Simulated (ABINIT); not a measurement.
# SiC (F-43m): G0W0 in ABINIT against the wavefunction cutoff in GW, part 2 of 2

How does the gap of SiC (F-43m) converge in the wavefunction cutoff in GW?

ABINIT 10.8.3; PBE and many-body steps on it, plane waves. Known limits of the many-body steps: not at the basis limit.

So far. Step 2 (Screening, 6×6×6 mesh, 19 bands, screening to 130.6 eV): Local fields lower ε∞ by 8 %. Step 5 (18.5 Ha): The gap on the mesh goes from 1.36 eV to 1.88 eV, a correction of +0.52 eV.

## 6. Screening, 6×6×6 mesh, 19 bands, screening to 130.6 eV

This step: RPA screening on PBE, plane waves, norm-conserving pseudopotentials.

The input, run.abi:

```
acell 3*1.0 Angstrom
rprim 
  -0.000000000000 2.179000000000 2.179000000000
  2.179000000000 -0.000000000000 2.179000000000
  2.179000000000 2.179000000000 -0.000000000000
ntypat 2
znucl 14 6
natom 2
typat 1 2
xred 
  0.000000000000 0.000000000000 0.000000000000
  0.250000000000 0.250000000000 0.250000000000
pp_dirpath "pseudos"
pseudos "Si.upf, C.upf"
ecut 37
ngkpt 6 6 6
nshiftk 1
shiftk 0 0 0
kptopt 1
chksymbreak 0
istwfk *1
occopt 1
irdwfk 1
optdriver 3
nband 19
ecuteps 4.8
inclvkb 2
awtr 1
symchi 1
ecutwfn 27.8
indata_prefix "in"
outdata_prefix "out"
tmpdata_prefix "tmp"
```

Started as:

```console
> OMP_NUM_THREADS=1 mpirun -n 4 abinit run.abi > log
```

The log of the run:

```text
.Version 10.8.3 of ABINIT. v10.8.2 released Aug 2026.

 Symmetries : space group F-4 3 m (#216); Bravais cF (face-center cubic)
[... echo of the input left out ...]
== DATASET  1 ==================================================================
-   mpi_nproc: 4, omp_nthreads: 1 (-1 if OMP is not activated)

--- !DatasetInfo
iteration_state: {dtset: 1, }
dimensions: {natom: 2, nkpt: 16, mband: 19, nsppol: 1, nspinor: 1, nspden: 1, mpw: 1002, }
cutoff_energies: {ecut:  27.8, pawecutdg:  -1.0, }
[...]
--------------------------------------------------------------------------------
[... chi0 elements left out ...]
 For q-point:  0.000010 0.000020 0.000030
  dielectric constant =   7.0775
  dielectric constant without local fields =   7.7301

  Average fulfillment of the sum rule on Im[epsilon] for q-point    1 :     39.73  [%]
[... wings left out ...]
  q-point number  2        q = ( 0.166667, 0.000000, 0.000000) [r.l.u.]
--------------------------------------------------------------------------------
[... chi0 elements left out ...]
  Average fulfillment of the sum rule on Im[epsilon] for q-point    2 :     80.25  [%]

 [... 14 further q-points ...]
```

Wall time 3 s (4 MPI ranks of Arm Neoverse V2, shared host); peak memory 0.22 GiB; 12 s of CPU time.

Numbers from this step:

| Property | Result |
| --- | --- |
| ε∞ with local fields, on this mesh, along the program's q direction | 7.077 |
| the same without local fields | 7.730 |
| plasma frequency | 23.09 eV |
| plane waves in the screening matrix | 65 |

## 7. 27.8 Ha

This step: G0W0 on PBE, plane waves, norm-conserving pseudopotentials.

run.abi, as its differences from that of step 6:

```diff
@@ -23,8 +23,17 @@
 irdwfk 1
-optdriver 3
+optdriver 4
 nband 19
+gwcalctyp 0
+ecutsigx 27.8
+symsigma 1
+nkptgw 2
+kptgw 
+  0.0000000000 0.0000000000 0.0000000000
+  0.5000000000 0.5000000000 0.0000000000
+bdgw 
+  2 8
+  3 6
 ecuteps 4.8
-inclvkb 2
-awtr 1
-symchi 1
+irdscr 1
+ppmodel 1
 ecutwfn 27.8
```

The log of the run:

```text
.Version 10.8.3 of ABINIT. v10.8.2 released Aug 2026.

 Symmetries : space group F-4 3 m (#216); Bravais cF (face-center cubic)
[... echo of the input left out ...]
== DATASET  1 ==================================================================
-   mpi_nproc: 4, omp_nthreads: 1 (-1 if OMP is not activated)

--- !DatasetInfo
iteration_state: {dtset: 1, }
dimensions: {natom: 2, nkpt: 16, mband: 19, nsppol: 1, nspinor: 1, nspden: 1, mpw: 1002, }
cutoff_energies: {ecut:  27.8, pawecutdg:  -1.0, }
[...]
Band     E0 <VxcDFT>   SigX SigC(E0)      Z dSigC/dE  Sig(E)    E-E0       E
[...]
5   8.196 -10.505  -6.372  -3.338   0.824  -0.213  -9.850   0.655   8.851
        6  11.168 -10.770  -5.961  -3.727   0.827  -0.209  -9.875   0.895  12.063

== END DATASET(S) ==============================================================
================================================================================

 -outvars: echo values of variables after computation  --------
           etotal      0.0000000000E+00
            nband          19
             nkpt          16
          spgroup         216
 [... the other variables as echoed above ...]

 Calculation completed.
```

It took 1.9 s on 4 MPI ranks; peak memory 0.1 GiB; 7.3 s of CPU time.

This step gave:

```
G0W0 gap on the points computed              : 1.894 eV
starting gap on the mesh                     : 1.361 eV
k of the valence top                         : 0, 0, 0
k of the conduction bottom                   : 0.5, 0.5, 0
least direct G0W0 gap on the computed points : 5.533 eV
```

Against the run before, the gap moves by +0.013 eV.

## 8. Screening, 6×6×6 mesh, 19 bands, screening to 130.6 eV

This step: RPA screening on PBE, plane waves, norm-conserving pseudopotentials.

run.abi, as its differences from that of step 7:

```diff
@@ -23,18 +23,8 @@
 irdwfk 1
-optdriver 4
+optdriver 3
 nband 19
-gwcalctyp 0
-ecutsigx 27.8
-symsigma 1
-nkptgw 2
-kptgw 
-  0.0000000000 0.0000000000 0.0000000000
-  0.5000000000 0.5000000000 0.0000000000
-bdgw 
-  2 8
-  3 6
 ecuteps 4.8
-irdscr 1
-ppmodel 1
-ecutwfn 27.8
+inclvkb 2
+awtr 1
+symchi 1
 indata_prefix "in"
```

The log of the run:

```text
.Version 10.8.3 of ABINIT. v10.8.2 released Aug 2026.

 Symmetries : space group F-4 3 m (#216); Bravais cF (face-center cubic)
[... echo of the input left out ...]
== DATASET  1 ==================================================================
-   mpi_nproc: 4, omp_nthreads: 1 (-1 if OMP is not activated)

--- !DatasetInfo
iteration_state: {dtset: 1, }
dimensions: {natom: 2, nkpt: 16, mband: 19, nsppol: 1, nspinor: 1, nspden: 1, mpw: 1524, }
cutoff_energies: {ecut:  37.0, pawecutdg:  -1.0, }
[...]
--------------------------------------------------------------------------------
[... chi0 elements left out ...]
 For q-point:  0.000010 0.000020 0.000030
  dielectric constant =   7.0761
  dielectric constant without local fields =   7.7285

  Average fulfillment of the sum rule on Im[epsilon] for q-point    1 :     39.73  [%]
[... wings left out ...]
  q-point number  2        q = ( 0.166667, 0.000000, 0.000000) [r.l.u.]
--------------------------------------------------------------------------------
[... chi0 elements left out ...]
  Average fulfillment of the sum rule on Im[epsilon] for q-point    2 :     80.25  [%]

 [... 14 further q-points ...]
```

Wall time 5.6 s (4 MPI ranks); peak memory 0.43 GiB.

Numbers from this step:

| Quantity | Value |
| --- | --- |
| ε∞ with local fields, on this mesh, along the program's q direction | 7.076 |
| the same without local fields | 7.729 |
| plasma frequency | 23.09 eV |
| plane waves in the screening matrix | 65 |

## 9. 37 Ha

This step: G0W0 on PBE, plane waves, norm-conserving pseudopotentials.

run.abi, as its differences from that of step 8:

```diff
@@ -23,8 +23,17 @@
 irdwfk 1
-optdriver 3
+optdriver 4
 nband 19
+gwcalctyp 0
+ecutsigx 37
+symsigma 1
+nkptgw 2
+kptgw 
+  0.0000000000 0.0000000000 0.0000000000
+  0.5000000000 0.5000000000 0.0000000000
+bdgw 
+  2 8
+  3 6
 ecuteps 4.8
-inclvkb 2
-awtr 1
-symchi 1
+irdscr 1
+ppmodel 1
 indata_prefix "in"
```

The log of the run:

```text
.Version 10.8.3 of ABINIT. v10.8.2 released Aug 2026.

 Symmetries : space group F-4 3 m (#216); Bravais cF (face-center cubic)
[... echo of the input left out ...]
== DATASET  1 ==================================================================
-   mpi_nproc: 4, omp_nthreads: 1 (-1 if OMP is not activated)

--- !DatasetInfo
iteration_state: {dtset: 1, }
dimensions: {natom: 2, nkpt: 16, mband: 19, nsppol: 1, nspinor: 1, nspden: 1, mpw: 1524, }
cutoff_energies: {ecut:  37.0, pawecutdg:  -1.0, }
[...]
Band     E0 <VxcDFT>   SigX SigC(E0)      Z dSigC/dE  Sig(E)    E-E0       E
[...]
5   8.196 -10.505  -6.372  -3.338   0.824  -0.213  -9.850   0.655   8.852
        6  11.168 -10.770  -5.961  -3.727   0.828  -0.208  -9.875   0.895  12.064

== END DATASET(S) ==============================================================
================================================================================

 -outvars: echo values of variables after computation  --------
           etotal      0.0000000000E+00
            nband          19
             nkpt          16
          spgroup         216
 [... the other variables as echoed above ...]

 Calculation completed.
```

Elapsed: 2.1 s, on 4 MPI ranks; peak memory 0.12 GiB.

Numbers from this step:

* G0W0 gap on the points computed: 1.898 eV
* starting gap on the mesh: 1.361 eV
* k of the valence top: 0, 0, 0
* k of the conduction bottom: 0.5, 0.5, 0
* least direct G0W0 gap on the computed points: 5.536 eV

Against the run before, the gap moves by +0.004 eV.

## 10. The runs together

Times are wall times on 4 MPI ranks of Arm Neoverse V2, shared host, good to a factor of about two. A run's time includes the screening step that it read.

| run | mesh | bands | screening cutoff (eV) | DFT gap (eV) | gap on the mesh (eV) | direct (eV) | ε∞ used | time |
| --- | --- | --- | --- | --- | --- | --- | --- | --- |
| 11.1 Ha | 6×6×6 | 19 | 130.6 | 1.361 | 1.833 | 5.494 | 7.16 | 4.2 s |
| 18.5 Ha | 6×6×6 | 19 | 130.6 | 1.361 | 1.881 | 5.525 | 7.09 | 5.4 s |
| 27.8 Ha | 6×6×6 | 19 | 130.6 | 1.361 | 1.894 | 5.533 | 7.08 | 4.9 s |
| 37 Ha | 6×6×6 | 19 | 130.6 | 1.361 | 1.898 | 5.536 | 7.08 | 7.7 s |

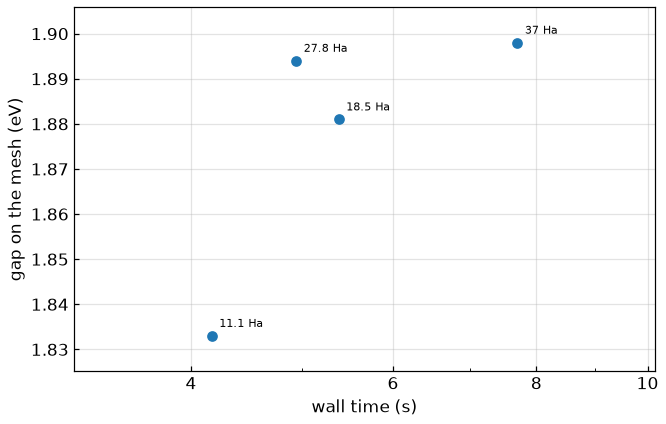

Result against wall time.

## 11. What came out

```
11.1 Ha      : 1.833 eV
18.5 Ha      : 1.881 eV
27.8 Ha      : 1.894 eV
37 Ha        : 1.898 eV
known limits : not at the basis limit
```

The setting moved: wavefunction cutoff in GW. From 11.1 Ha to 37 Ha the gap moves by +0.07 eV. It holds to 0.03 eV from 18.5 Ha on. Bands and screening cutoff are coupled, so a series along one setting does not show full convergence. The exchange cutoff follows the wavefunction cutoff here. Bands and cutoff are finite, so the gap is not at the basis limit. The miss can reach some tenths of an eV and take either sign; the mesh is an error of its own. In the G0W0 runs levels were corrected at 2 k points alone, so a gap called «on the mesh» is the least over those, and an edge elsewhere would be missed.

[Paths, hosts, dates, memory and timing lines, banners, echoed tables and standing remarks are left out of the program output.]

[Logs are printed without paths, hosts, clocks, repeated set-up lines and the standing remarks that a program may print on its own settings, such as how far it seeks lower states.]

[Runs of the session that timed out or met a known fault of the program may be left out.]

[Hosts, paths, dates, database ids (printed as entryN), source tags and the programs' standing remarks are cut or masked in the printed files.]

[G0W0 gaps are taken among the corrected bands and points alone; a level outside them can change the order at an edge.]

[Where the unnamed code stands beside ABINIT at settings called matched, ABINIT's density can come from a denser mesh and the files from another edition; pairs whose starting gaps differed by over 0.03 eV were left out, so agreement reads better than it is.]
